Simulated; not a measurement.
Ti$_{20}$Si: single-point calculation (part 1 of 3)

The run: single-point calculation of Ti$_{20}$Si (slab, 21 atoms in the cell). Method and program: DFT PBE+D3(BJ), scalar-relativistic, plane waves, PAW, PAW set soft_1, no spin polarisation.

The structure derives from an entry of the Crystallography Open Database. Figures and captions count atoms from 1; the log counts them from 0 in places.

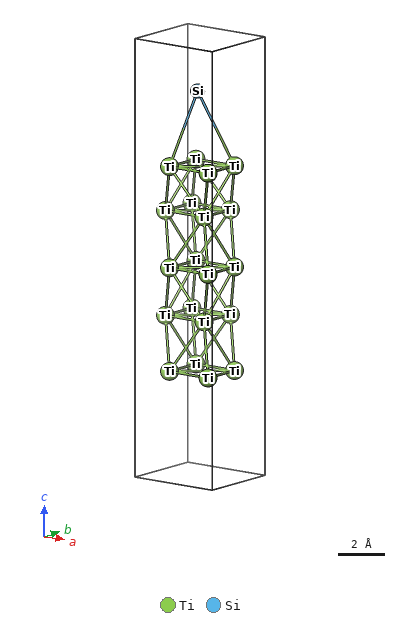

**Figure 1.** The structure (ball-and-stick view of the cell of the calculation, with the vacuum cut short, seen slightly off an axis). An atom can appear more than once, as a periodic image.

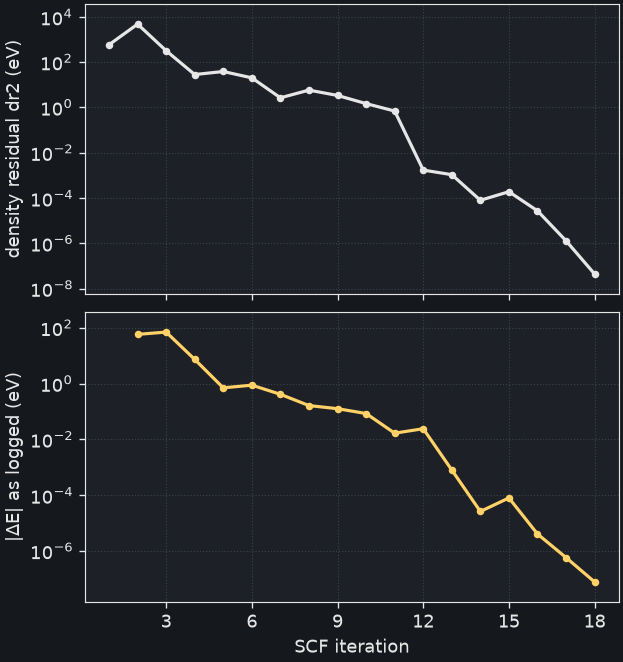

**Figure 2.** Convergence of the self-consistent field: density residual dr2 and size of the energy change against the SCF iteration. The residual falls unevenly and jumps up by a factor of two or more 3 times on the way down.

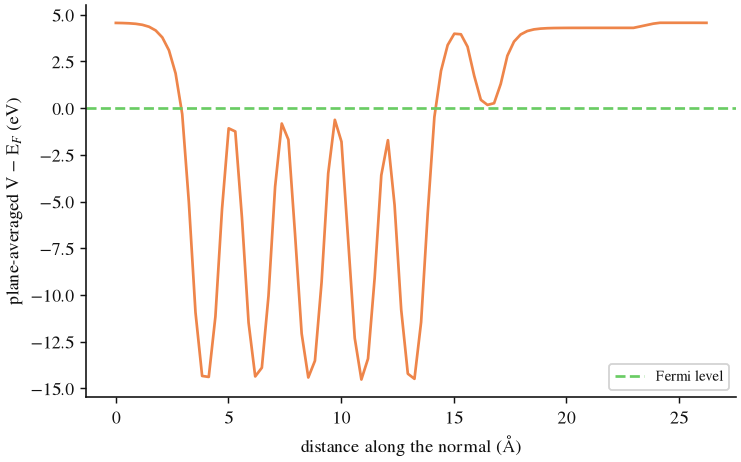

**Figure 3.** Plane average of the electrostatic potential energy of an electron across the cell, from the Fermi level. The vacuum level lies 4.30 eV above the Fermi level on the upper side and 4.57 eV on the lower.

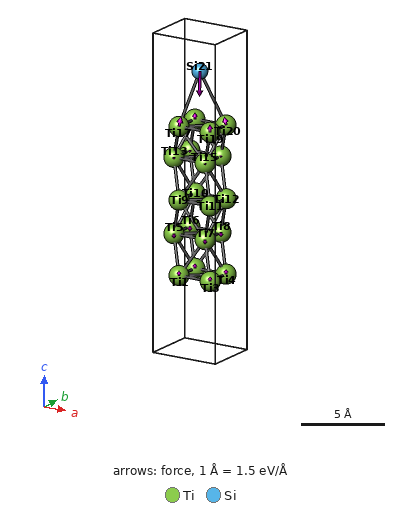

**Figure 4.** Forces on the atoms as pink arrows (ball-and-stick view of the cell of the calculation, with the vacuum cut short, seen slightly off an axis; atoms are numbered from 1 in the order of the input); the smallest are left out. The largest act on Si21 (2.37 eV/Å); Ti17 (0.94 eV/Å); Ti20 (0.81 eV/Å); Ti19 (0.73 eV/Å). The geometry is not a stationary point of this energy.

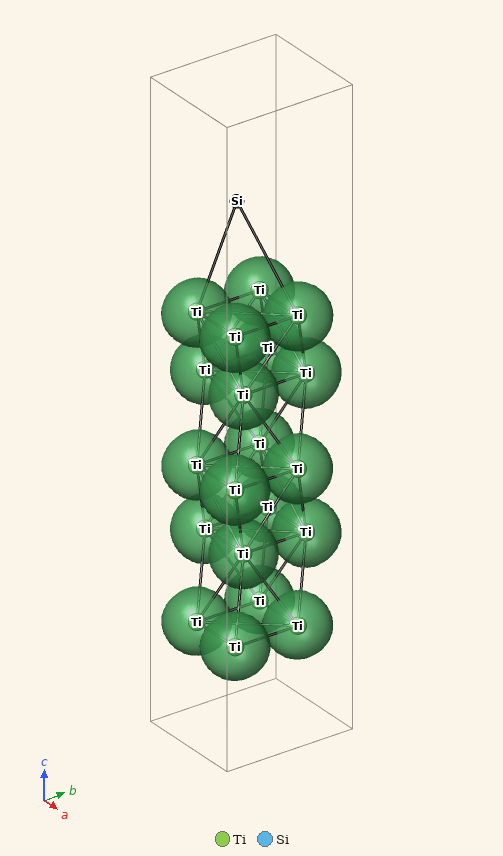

**Figure 5.** Isosurface of the valence charge density (pseudo) at 0.4 e/Å³ (green), seen slightly off an axis. Sticks mark near contacts. At this value the density breaks into separate islands; it holds about 75 % of the electrons treated as valence (semicore included). It is pinched off along the Ti–Ti (2.73 Å), Ti–Si (3.63 Å), Ti–Ti (2.83 Å) and Ti–Ti (2.88 Å) contacts. On the grid the lowest density along these lines, outside the cores, is 0.23 e/Å³ (Ti–Ti, 2.73 Å), 0.08 e/Å³ (Ti–Si, 3.63 Å), 0.21 e/Å³ (Ti–Ti, 2.83 Å) and 0.19 e/Å³ (Ti–Ti, 2.88 Å). The plotted fields are those of the smooth pseudo-waves, so they aren't physical inside the PAW spheres.

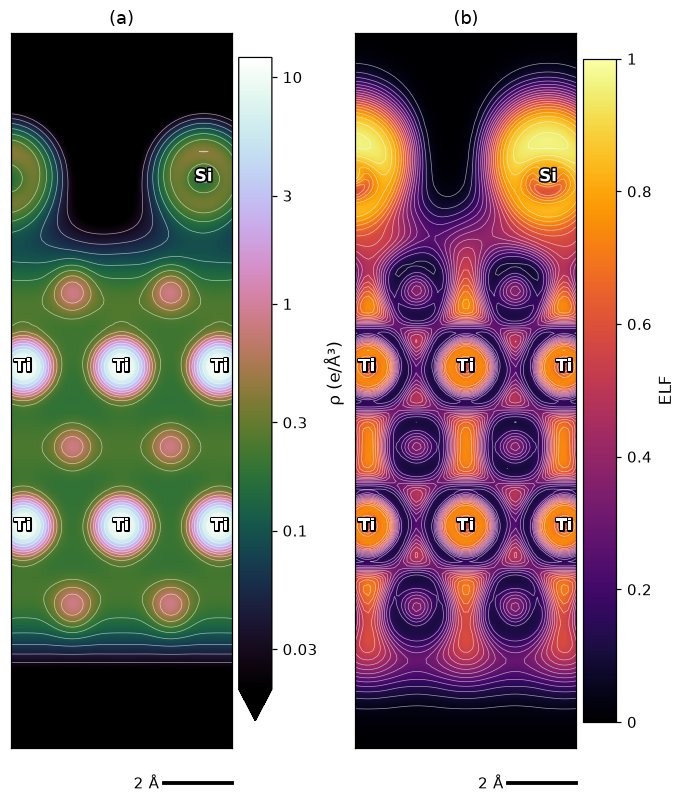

**Figure 6.** (a) valence pseudo-density; (b) electron localisation function on the (010) plane of the calculation cell, a cut from vacuum to vacuum. Ti–Ti (2.89 Å): the density is about 0.2 e/Å³ at the midpoint; the ELF is about 0.25 at the midpoint (no shared electron pair). The density dies away to nearly zero in the vacuum. The strong features right at Ti lie inside the PAW spheres (semicore, d or f shells) and say nothing about bonding.

The input and output of the run follow.

Input:
```yaml
crystal:
  lattice:
    - [5.7723543929, 0.0, 0.0]
    - [-2.8861771965, 4.9990055439, 0.0]
    - [0.0, 0.0, 26.5136808743]
  atoms:
    - { symbol: Ti, position: [0.3333333333, 0.1666666667, 0.1508655105] }
    - { symbol: Ti, position: [0.3333333333, 0.6666666667, 0.1508655105] }
    - { symbol: Ti, position: [0.8333333333, 0.1666666667, 0.1508655105] }
    - { symbol: Ti, position: [0.8333333333, 0.6666666667, 0.1508655105] }
    - { symbol: Ti, position: [0.1666666667, 0.3333333333, 0.2371222875] }
    - { symbol: Ti, position: [0.1666666667, 0.8333333333, 0.2371222875] }
    - { symbol: Ti, position: [0.6666666667, 0.3333333333, 0.2371222875] }
    - { symbol: Ti, position: [0.6666666667, 0.8333333333, 0.2371222875] }
    - { symbol: Ti, position: [0.3333333333, 0.1666666667, 0.3246428107] }
    - { symbol: Ti, position: [0.3333333333, 0.6666666667, 0.3246428107] }
    - { symbol: Ti, position: [0.8333333333, 0.1666666667, 0.3246428107] }
    - { symbol: Ti, position: [0.8333333333, 0.6666666667, 0.3246428107] }
    - { symbol: Ti, position: [0.1666666667, 0.3333333333, 0.4130984707] }
    - { symbol: Ti, position: [0.1666666667, 0.8333333333, 0.4130984707] }
    - { symbol: Ti, position: [0.6666666667, 0.3333333333, 0.4130984707] }
    - { symbol: Ti, position: [0.6666666667, 0.8333333333, 0.4130984707] }
    - { symbol: Ti, position: [0.3333333333, 0.1666666667, 0.4946005399] }
    - { symbol: Ti, position: [0.3333333333, 0.6666666667, 0.4946005399] }
    - { symbol: Ti, position: [0.8333333333, 0.1666666667, 0.4946005399] }
    - { symbol: Ti, position: [0.8333333333, 0.6666666667, 0.4946005399] }
    - { symbol: Si, position: [0.5833333333, 0.3333333333, 0.6228362238] }
basis:
  ecutwfc: 420
kpoints:
  mp_grid: { grid: [6, 6, 1] }
hamiltonian:
  xc: pbe
  pseudopotentials: { kind: paw, paw: { folder: soft_1 } }
  dispersion: d3bj
scf:
  occupations: { method: gaussian, width: 0.1 }
output:
  forces: true
  eigenvalues: true
  write_density: true
  write_potential: true
  elf: true
  volumetric_format: npy
efield:
  axis: 3
  dipole_correction: true
  ramp_width: 0.04
```

Launch command:
```bash
dft run input.yaml --threads 4 --pin off --max-ram 12288MiB --backend cpu --events-out ev --progress --plain --runs-dir out
```

What the program printed:
```
Engine: dft, aarch64-unknown-linux-gnu
Pseudopotentials: kind: paw
Pseudopotential: Ti, paw, valence charge 12, recommended cutoff 420 eV (normal), [file]
Pseudopotential: Si, paw, valence charge 4, recommended cutoff 420 eV (normal), [file]
Functional definition: PBE
  parameter kappa = 0.804
  parameter beta = 0.06672455060314922
  exchange = pbe_x(kappa = kappa, mu = beta*pi^2/3)
  correlation = pbe_c(beta = beta)
Crystal: 21 atoms, lattice volume = 765.080 Å³
Basis set: ecut = 420 eV, 15017 PW (Γ), exchange–correlation on 80×80×360 points (8 copies of the dense FFT grid, shifted against one another)
Bands: 147, of which v1, the nominal top of the filled ones, is band 122 counted from 1 (121 counted from 0)
Symmetry: 1 space group operations
Space group: P1 (ITA 1), of the structure as read, at distance tolerance 9.1e-5 Å
k-points: 20 of 36 (time reversal used)
Non-local potential: Ti, projectors of the file, l = 0: 3, l = 1: 2, l = 2: 3, l = 3: 1
Non-local potential: Si, projectors of the file, l = 0: 2, l = 1: 2, l = 2: 1
PAW form: soft (Blöchl's): semilocal exchange-correlation on the pseudo side does not see the compensation charge
PAW one-centre angular grid: Ti, 590 points (default); XC on 64 Gauss nodes
PAW one-centre angular grid: Si, 110 points (default); XC on 64 Gauss nodes
Initial density: superposition of atomic densities (neutral atoms: chi_scale 0, normalization atom)
Initial wavefunctions: pseudopotential atomic-orbital guess
Functional: x = pbe(κ = 0.804, μ = 0.2195149727645171), c = pbe(β = 0.06672455060314922)
```

A run of the PBE+D3(BJ) single point behind this (21 atoms in its input) took 3.8 min of wall time on 4 threads of Arm Neoverse V2, with a peak memory of 3.1 GiB. The host was shared with other jobs. The program was a development build.
